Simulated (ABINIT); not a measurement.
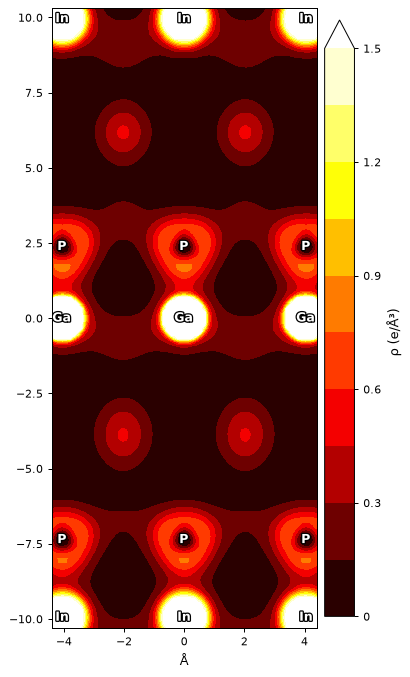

Figure 1: InGaP2. Valence charge density (pseudo) on the (010) plane of the conventional cell.

Space group R3m; a structure from a database of computed crystals, not necessarily the ambient phase.

Computed with Kohn-Sham DFT of a periodic cell, PBE, JTH PAW PBE v2.0 (ABINIT 10.8.3).

Input

```
pp_dirpath "./"
pseudos "In.GGA_PBE-JTH.xml, Ga.GGA_PBE-JTH.xml, P.GGA_PBE-JTH.xml"

acell 13.2947059917 13.2947059917 13.2947059917
rprim
     0.2881731564     0.1663768494     0.9430137729
    -0.2881731564     0.1663768494     0.9430137729
     0.0000000000    -0.3327536988     0.9430137729
ntypat 3
znucl 49 31 15
natom 4
typat 1 2 3 3
xred
     0.4997530000     0.4997530000     0.4997530000
     0.9997810000     0.9997810000     0.9997810000
     0.3700420000     0.3700420000     0.3700420000
     0.8804250000     0.8804250000     0.8804250000

ecut 22.0
pawecutdg 44.0
pawxcdev 0

kptopt 1
ngkpt 8 8 8
nshiftk 1
shiftk 0.0 0.0 0.0

ixc 11

nband 22
occopt 3
tsmear 0.00183747

nstep 100
tolvrs 1.0e-9

iomode 3
prtwf 0
prteig 0
prtebands 0
enunit 1
prtden 1
prtvha 1
prtvclmb 1
prtpot 1
```

Run with:

```sh
abinit run.abi > log 2>&1
```

Below, planes, directions and counts refer to the conventional cell (a = 4.05 Å, b = 4.05 Å, c = 19.90 Å, α = 90.00°, β = 90.00°, γ = 120.00°).

Q: Read the bonding off the picture.

A:
- The plane passes through In, Ga and P nuclei.
- Ga–P (2.38 Å): ρ is about 0.54 e/Å³ halfway.
- In–P (2.58 Å): ρ is about 0.43 e/Å³ halfway.
- Between the atoms the lowest density in this plane is 0.01 e/Å³.

Q: Does the calculation make it a metal, or give it a gap?

A: It is gapped, with a Kohn–Sham gap of 0.54 eV on the k-point mesh, an upper bound to the gap of this method.

Timing: the PBE single point behind this (4 atoms in its input) needed 6.6 min of wall time on one thread of Arm Neoverse V2. The host was shared, so the time is rough.
